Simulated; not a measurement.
**Al2H (doublet): one geometry, many settings**

Aim: run Al2H (doublet) at one geometry under a spread of methods and options, and see what each costs and gives.

Computed with an electronic-structure code, Gaussian basis. Level: the settings change from run to run.

22 further runs of the same task are left out: 10 that didn't finish, 12 set aside as unsound or not needed.

### 1 The geometry

The geometry is a PBE0/def2-TZVP stationary point (not a proven minimum).

3 atoms, charge 0, spin multiplicity 2.

Atoms are counted from 1 here; the program's logs count them from 0.

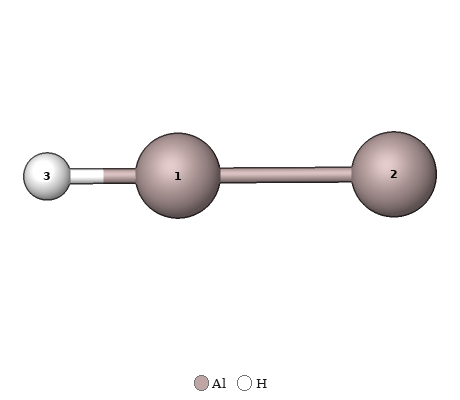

The structure; aluminium light grey, hydrogen white; atoms are numbered from 1 in the order of the file.

### 2 BCCD(T) on ROHF/6-31G

Contents of in.yaml:

```yaml
crystal:
  periodic: [false, false, false]
  atoms:
    - {symbol: Al, position_ang: [0.000000, 0.000000, 0.352569]}
    - {symbol: Al, position_ang: [0.000000, 0.000000, -2.324369]}
    - {symbol: H, position_ang: [0.000000, 0.000000, 1.971799]}
basis:
  gaussian: {orbitals: 6-31G}
magnetization: {spin_polarized: false, initial_magnetization: 1}
correlation: {method: bccd_t, electrons: outside_noble_gas}
scf: {lower_state_search: off}
```

Launch:

```console
$ dft run in.yaml --threads 1 --pin off --events-out ev --progress --plain --max-ram 2393MiB
```

What it wrote:

```text
Functional definition: HF
  name "HF"
  cite "Fock, Z. Phys. 61, 126 (1930) doi:10.1007/BF01340294"
  parent pbe
  exchange = exact_x
  correlation = 0
these checks for a lower state are left out or cut short: stability, starts, cluster_reference, orbital_swaps, neighbouring_geometries, increment
308 factors; integrals over basis functions are off by at most 1.4e-4 eV
mean field evaluation 1: about -13177.8599 eV, gradient 6.4e0 eV
mean field evaluation 2: about -13177.8625 eV, gradient 6.4e0 eV
mean field evaluation 4: about -13178.2821 eV, gradient 8.0e-1 eV
mean field evaluation 8: about -13178.3048 eV, gradient 2.5e-2 eV
mean field -13178.30482022 eV, -484.2937695671 hartree, gradient 2.0e-6 eV, S^2 0.750000; 0 other end points of the search recorded, 0 dependent functions left out
10 core orbitals not correlated: weight in the atoms' cores, before any rotation towards them, 1.000 or more for the frozen orbitals, at most 0.000 for the correlated occupied ones
reference -13178.30482022 eV, -484.2937695671 hartree; 4, 3 occupied and 14, 15 virtual orbitals, 308 factors
second order -1.47617185 eV of doubles, -0.01001666 eV of singles
cycle   1  -1.94365180 eV  change   -4.6e-1 eV  update   8.2e-2
cycle   2  -2.20351611 eV  change   -2.6e-1 eV  update   3.8e-2
cycle   3  -2.21009252 eV  change   -6.6e-3 eV  update   9.6e-3
cycle   4  -2.21380217 eV  change   -3.7e-3 eV  update   3.8e-3
cycle   5  -2.21482525 eV  change   -1.0e-3 eV  update   2.1e-3
cycle   6  -2.21366015 eV  change    1.2e-3 eV  update   1.0e-3
cycle   7  -2.21422541 eV  change   -5.7e-4 eV  update   4.4e-4
cycle   8  -2.21446528 eV  change   -2.4e-4 eV  update   2.0e-4
cycle   9  -2.21423874 eV  change    2.3e-4 eV  update   8.3e-5
cycle  10  -2.21431463 eV  change   -7.6e-5 eV  update   3.9e-5
cycle  11  -2.21430267 eV  change    1.2e-5 eV  update   1.7e-5
cycle  12  -2.21430868 eV  change   -6.0e-6 eV  update   6.9e-6
perturbative correction -0.05646091 eV, -0.0020749004 hartree
Total energy: -13180.57558981 eV, -484.3772188104 hartree
Checks for a lower state left out: stability, starts, cluster_reference, orbital_swaps, neighbouring_geometries, increment
```

It took 0.51 s on 1 thread of Intel Xeon Platinum 8375C at 2.90GHz, shared host.

From the report: correlation -2.2708 eV; largest double amplitude 0.08.

### 3 CCSD on ROHF/cc-pVDZ

Edit in.yaml of step 2 so:

```diff
@@ -7,5 +7,5 @@
 basis:
-  gaussian: {orbitals: 6-31G}
+  gaussian: {orbitals: cc-pVDZ}
 magnetization: {spin_polarized: false, initial_magnetization: 1}
-correlation: {method: bccd_t, electrons: outside_noble_gas}
-scf: {lower_state_search: off}
+correlation: {method: ccsd, electrons: outside_noble_gas}
+output: {forces: true}
```

The command is unchanged.

What it wrote:

```text
Functional definition: HF
  name "HF"
  cite "Fock, Z. Phys. 61, 126 (1930) doi:10.1007/BF01340294"
  parent pbe
  exchange = exact_x
  correlation = 0
406 factors; integrals over basis functions are off by at most 1.0e-3 eV
mean field evaluation 1: about -13179.0685 eV, gradient 7.2e0 eV
mean field evaluation 2: about -13179.0695 eV, gradient 7.2e0 eV
mean field evaluation 4: about -13179.6188 eV, gradient 9.0e-1 eV
mean field evaluation 8: about -13179.6400 eV, gradient 1.9e-2 eV
mean field evaluation 16: about -13179.6177 eV, gradient 9.0e-1 eV
mean field evaluation 32: about -13179.6325 eV, gradient 4.8e-1 eV
mean field evaluation 64: about -13177.6486 eV, gradient 3.4e-2 eV
mean field evaluation 96: about -13176.8841 eV, gradient 1.3e-2 eV
mean field evaluation 128: about -13177.4225 eV, gradient 2.5e0 eV
mean field evaluation 160: about -13177.1850 eV, gradient 4.1e-1 eV
mean field -13179.64000019 eV, -484.3428365262 hartree, gradient 2.5e-6 eV, S^2 0.750000; 7 other end points of the search recorded, 0 dependent functions left out
mean field evaluation 192: about -13179.7465 eV, gradient 2.0e-4 eV
determinant -13179.64000019 eV, -484.3428365262 hartree, with singles and doubles -13183.18850530 eV, -484.4732416836 hartree
determinant -13177.64869389 eV, -484.2696573695 hartree, with singles and doubles -13181.40682987 eV, -484.4077663192 hartree
determinant -13177.18021246 eV, -484.2524409944 hartree, with singles and doubles -13181.00246319 eV, -484.3929061180 hartree
determinant -13176.88413405 eV, -484.2415603135 hartree, with singles and doubles -13180.72189625 eV, -484.3825954730 hartree
10 core orbitals not correlated: weight in the atoms' cores, before any rotation towards them, 1.000 or more for the frozen orbitals, at most 0.000 for the correlated occupied ones
reference -13179.64000019 eV, -484.3428365262 hartree; 4, 3 occupied and 27, 28 virtual orbitals, 406 factors
second order -2.61418933 eV of doubles, -0.03176628 eV of singles
cycle   1  -3.54825577 eV  change    2.5e-4 eV  update   9.9e-4
cycle   2  -3.54801085 eV  change    2.4e-4 eV  update   7.4e-4
cycle   3  -3.54795476 eV  change    5.6e-5 eV  update   3.6e-4
cycle   4  -3.54808137 eV  change   -1.3e-4 eV  update   1.3e-4
cycle   5  -3.54817107 eV  change   -9.0e-5 eV  update   4.3e-5
cycle   6  -3.54821112 eV  change   -4.0e-5 eV  update   2.1e-5
cycle   7  -3.54820519 eV  change    5.9e-6 eV  update   9.8e-6
cycle   8  -3.54819516 eV  change    1.0e-5 eV  update   3.7e-6
cycle   9  -3.54819253 eV  change    2.6e-6 eV  update   1.1e-6
cycle  10  -3.54819287 eV  change   -3.5e-7 eV  update   3.3e-7
the calculation of the forces begins
mean field evaluation 224: about -13179.6390 eV, gradient 1.5e-2 eV
Total energy: -13183.18819306 eV, -484.4732302092 hartree
Atom 0 at     0.000000     0.000000     0.352569 Å, force    -0.000000    -0.000000     0.118131 eV/Å
Atom 1 at     0.000000     0.000000    -2.324369 Å, force    -0.000000     0.000000    -0.117436 eV/Å
Atom 2 at     0.000000     0.000000     1.971799 Å, force     0.000000     0.000000    -0.000695 eV/Å
Dipole moment:    -0.000000    -0.000000     0.023177 e Å
```

It took 3.3 s on 1 thread of Intel Xeon Platinum 8375C at 2.90GHz, shared host.

From the report: correlation -3.5482 eV; T1 0.023; largest double amplitude 0.08.

### 4 CCSDT(Q) on ROHF/6-31++G**

Edit in.yaml of step 3 so:

```diff
@@ -7,5 +7,4 @@
 basis:
-  gaussian: {orbitals: cc-pVDZ}
+  gaussian: {orbitals: "6-31++G**"}
 magnetization: {spin_polarized: false, initial_magnetization: 1}
-correlation: {method: ccsd, electrons: outside_noble_gas}
-output: {forces: true}
+correlation: {method: ccsdt_q, electrons: valence, diis_vectors: 4}
```

The command is unchanged.

What it wrote:

```text
Functional definition: HF
  name "HF"
  cite "Fock, Z. Phys. 61, 126 (1930) doi:10.1007/BF01340294"
  parent pbe
  exchange = exact_x
  correlation = 0
773 factors; integrals over basis functions are off by at most 1.5e-7 eV
mean field evaluation 1: about -13178.1033 eV, gradient 7.8e0 eV
mean field evaluation 2: about -13178.1171 eV, gradient 7.8e0 eV
mean field evaluation 4: about -13178.7657 eV, gradient 1.1e0 eV
mean field evaluation 8: about -13178.7901 eV, gradient 2.7e-1 eV
mean field evaluation 16: about -13178.1033 eV, gradient 7.8e0 eV
mean field evaluation 32: about -13178.7954 eV, gradient 2.6e-6 eV
mean field evaluation 64: about -13178.7865 eV, gradient 5.9e-1 eV
mean field evaluation 96: about -13176.8044 eV, gradient 1.5e-1 eV
mean field evaluation 128: about -13176.4813 eV, gradient 1.1e0 eV
mean field evaluation 160: about -13175.3077 eV, gradient 8.5e-2 eV
mean field evaluation 192: about -13176.5319 eV, gradient 2.8e0 eV
mean field evaluation 224: about -13176.8067 eV, gradient 8.7e-4 eV
mean field -13178.79541009 eV, -484.3117984124 hartree, gradient 2.0e-6 eV, S^2 0.750000; 10 other end points of the search recorded, 0 dependent functions left out
mean field evaluation 256: about -13178.8745 eV, gradient 2.5e-1 eV
mean field evaluation 288: about -13177.6508 eV, gradient 5.0e0 eV
determinant -13178.79541009 eV, -484.3117984124 hartree, with singles and doubles -13182.15265613 eV, -484.4351749289 hartree
determinant -13176.80666662 eV, -484.2387134379 hartree, with singles and doubles -13180.34902804 eV, -484.3688928190 hartree
determinant -13176.45700495 eV, -484.2258636087 hartree, with singles and doubles -13180.04943389 eV, -484.3578829370 hartree
determinant -13176.35115662 eV, -484.2219737541 hartree, with singles and doubles -13179.92990949 eV, -484.3534904963 hartree
determinant -13175.30797603 eV, -484.1836375747 hartree, with singles and doubles -13178.66304076 eV, -484.3069339294 hartree
10 core orbitals not correlated: weight in the atoms' cores, before any rotation towards them, 1.000 or more for the frozen orbitals, at most 0.000 for the correlated occupied ones
reference -13178.79541009 eV, -484.3117984124 hartree; 4, 3 occupied and 38, 39 virtual orbitals, 773 factors
second order -2.49242788 eV of doubles, -0.02381889 eV of singles
cycle   1  -3.06058735 eV  change   -5.4e-1 eV  update   9.0e-2
cycle   2  -3.45575750 eV  change   -4.0e-1 eV  update   4.5e-2
cycle   3  -3.49237357 eV  change   -3.7e-2 eV  update   1.7e-2
cycle   4  -3.50291165 eV  change   -1.1e-2 eV  update   9.0e-3
cycle   5  -3.50745283 eV  change   -4.5e-3 eV  update   4.3e-3
cycle   6  -3.50453586 eV  change    2.9e-3 eV  update   2.7e-3
cycle   7  -3.50479152 eV  change   -2.6e-4 eV  update   1.5e-3
cycle   8  -3.50559775 eV  change   -8.1e-4 eV  update   6.8e-4
cycle   9  -3.50619353 eV  change   -6.0e-4 eV  update   3.7e-4
cycle  10  -3.50649373 eV  change   -3.0e-4 eV  update   1.9e-4
cycle  11  -3.50656890 eV  change   -7.5e-5 eV  update   9.4e-5
cycle  12  -3.50663705 eV  change   -6.8e-5 eV  update   5.9e-5
cycle  13  -3.50665877 eV  change   -2.2e-5 eV  update   3.4e-5
cycle  14  -3.50667562 eV  change   -1.7e-5 eV  update   2.2e-5
cycle  15  -3.50668506 eV  change   -9.4e-6 eV  update   1.5e-5
cycle  16  -3.50668699 eV  change   -1.9e-6 eV  update   9.1e-6
cycle  17  -3.50668559 eV  change    1.4e-6 eV  update   5.8e-6
cycle  18  -3.50668496 eV  change    6.2e-7 eV  update   3.3e-6
cycle  19  -3.50668479 eV  change    1.7e-7 eV  update   2.0e-6
cycle  20  -3.50668526 eV  change   -4.7e-7 eV  update   1.2e-6
cycle  21  -3.50668574 eV  change   -4.8e-7 eV  update   6.6e-7
cycle  22  -3.50668625 eV  change   -5.1e-7 eV  update   4.5e-7
cycle  23  -3.50668654 eV  change   -2.9e-7 eV  update   2.9e-7
perturbative correction -0.00658800 eV, -0.0002421045 hartree
Total energy: -13182.30868463 eV, -484.4409088703 hartree
```

It took 24 s on 1 thread of Intel Xeon Platinum 8375C at 2.90GHz, shared host; peak memory 0.33 GiB.

From the report: correlation -3.5133 eV; T1 0.027; largest double amplitude 0.07.

### 5 CCSDTQ on ROHF/STO-3G

Edit in.yaml of step 4 so:

```diff
@@ -7,4 +7,6 @@
 basis:
-  gaussian: {orbitals: "6-31++G**"}
+  gaussian: {orbitals: STO-3G}
 magnetization: {spin_polarized: false, initial_magnetization: 1}
-correlation: {method: ccsdt_q, electrons: valence, diis_vectors: 4}
+hamiltonian: {pseudopotentials: {relativity: none}}
+correlation: {method: ccsdtq, electrons: outside_noble_gas, diis_vectors: 12}
+output: {forces: true}
```

Launched as before.

What it wrote:

```text
Functional definition: HF
  name "HF"
  cite "Fock, Z. Phys. 61, 126 (1930) doi:10.1007/BF01340294"
  parent pbe
  exchange = exact_x
  correlation = 0
299 factors; integrals over basis functions are off by at most 3.2e-8 eV
mean field evaluation 1: about -13016.0796 eV, gradient 1.1e1 eV
mean field evaluation 2: about -13016.0880 eV, gradient 1.1e1 eV
mean field evaluation 4: about -13017.0797 eV, gradient 8.5e-1 eV
mean field evaluation 8: about -13017.1311 eV, gradient 4.5e-2 eV
mean field evaluation 16: about -13017.0770 eV, gradient 8.5e-1 eV
mean field evaluation 32: about -13017.1214 eV, gradient 1.1e0 eV
mean field evaluation 64: about -13016.7716 eV, gradient 3.8e0 eV
mean field evaluation 96: about -13017.0786 eV, gradient 1.7e0 eV
mean field evaluation 128: about -13017.0051 eV, gradient 4.1e0 eV
mean field evaluation 160: about -13014.7724 eV, gradient 1.1e1 eV
mean field -13017.13039760 eV, -478.3707187838 hartree, gradient 7.9e-7 eV, S^2 0.750000; 7 other end points of the search recorded, 0 dependent functions left out
mean field evaluation 192: about -13016.8823 eV, gradient 1.5e0 eV
determinant -13017.13039760 eV, -478.3707187838 hartree, with singles and doubles -13019.33074084 eV, -478.4515799067 hartree
determinant -13015.19126309 eV, -478.2994569050 hartree, with singles and doubles -13017.35967595 eV, -478.3791446079 hartree
determinant -13011.78381378 eV, -478.1742354525 hartree, with singles and doubles -13015.93789908 eV, -478.3268952714 hartree
10 core orbitals not correlated: weight in the atoms' cores, before any rotation towards them, 0.999 or more for the frozen orbitals, at most 0.000 for the correlated occupied ones
reference -13017.13039760 eV, -478.3707187838 hartree; 4, 3 occupied and 5, 6 virtual orbitals, 299 factors
second order -1.25143373 eV of doubles, -0.00229222 eV of singles
cycle   1  -1.70964659 eV  change   -4.6e-1 eV  update   8.9e-2
cycle   2  -2.11072441 eV  change   -4.0e-1 eV  update   5.7e-2
cycle   3  -2.17119107 eV  change   -6.0e-2 eV  update   3.4e-2
cycle   4  -2.25543270 eV  change   -8.4e-2 eV  update   2.5e-2
cycle   5  -2.29013163 eV  change   -3.5e-2 eV  update   1.2e-2
cycle   6  -2.28166843 eV  change    8.5e-3 eV  update   6.1e-3
cycle   7  -2.27959398 eV  change    2.1e-3 eV  update   3.0e-3
cycle   8  -2.28148368 eV  change   -1.9e-3 eV  update   1.0e-3
cycle   9  -2.28107135 eV  change    4.1e-4 eV  update   5.9e-4
cycle  10  -2.28045924 eV  change    6.1e-4 eV  update   2.6e-4
cycle  11  -2.28081332 eV  change   -3.5e-4 eV  update   1.4e-4
cycle  12  -2.28091073 eV  change   -9.7e-5 eV  update   5.8e-5
cycle  13  -2.28086265 eV  change    4.8e-5 eV  update   2.7e-5
cycle  14  -2.28088365 eV  change   -2.1e-5 eV  update   9.9e-6
cycle  15  -2.28087364 eV  change    1.0e-5 eV  update   4.9e-6
cycle  16  -2.28087428 eV  change   -6.3e-7 eV  update   2.6e-6
cycle  17  -2.28087509 eV  change   -8.2e-7 eV  update   1.2e-6
cycle  18  -2.28087493 eV  change    1.6e-7 eV  update   6.0e-7
the calculation of the forces begins
Total energy: -13019.41127253 eV, -478.4545393916 hartree
Atom 0 at     0.000000     0.000000     0.352569 Å, force     0.000000     0.000000    -0.856189 eV/Å
Atom 1 at     0.000000     0.000000    -2.324369 Å, force    -0.000000    -0.000000     1.869068 eV/Å
Atom 2 at     0.000000     0.000000     1.971799 Å, force    -0.000000    -0.000000    -1.012879 eV/Å
Dipole moment:    -0.000000     0.000000    -0.348617 e Å
```

It took 43 s on 1 thread of Intel Xeon Platinum 8375C at 2.90GHz, shared host.

From the report: correlation -2.2809 eV; T1 0.082; largest double amplitude 0.17.

### 6 The runs in one table

Where basis and cores are those of an earlier FCI/6-31G run (-13180.6071 eV), and the state is the same kind, the miss against it is given.

| level | correlated | functions | energy (eV) | from FCI (meV) | time |
| --- | --- | --- | --- | --- | --- |
| BCCD(T) on ROHF/6-31G | outside noble gas | 28 | -13180.5756 | 31.5 | 0.51 s |
| CCSD on ROHF/cc-pVDZ | outside noble gas | 41 | -13183.1882 |  | 3.3 s |
| CCSDT(Q) on ROHF/6-31++G** | valence | 52 | -13182.3087 |  | 24 s |
| CCSDTQ on ROHF/STO-3G | outside noble gas | 19 | -13019.4113 |  | 43 s |

### 7 Outcome

| quantity | value |
| --- | --- |
| runs | 4 |
| quickest | BCCD(T) on ROHF/6-31G, 0.51 s |
| slowest | CCSDTQ on ROHF/STO-3G, 43 s |

**Reading.** Total energies in different bases, with other cores or another treatment of relativity can't be set against each other. CCSDTQ on ROHF/STO-3G took 84 times as long as BCCD(T) on ROHF/6-31G; the jobs differ in more than the method.
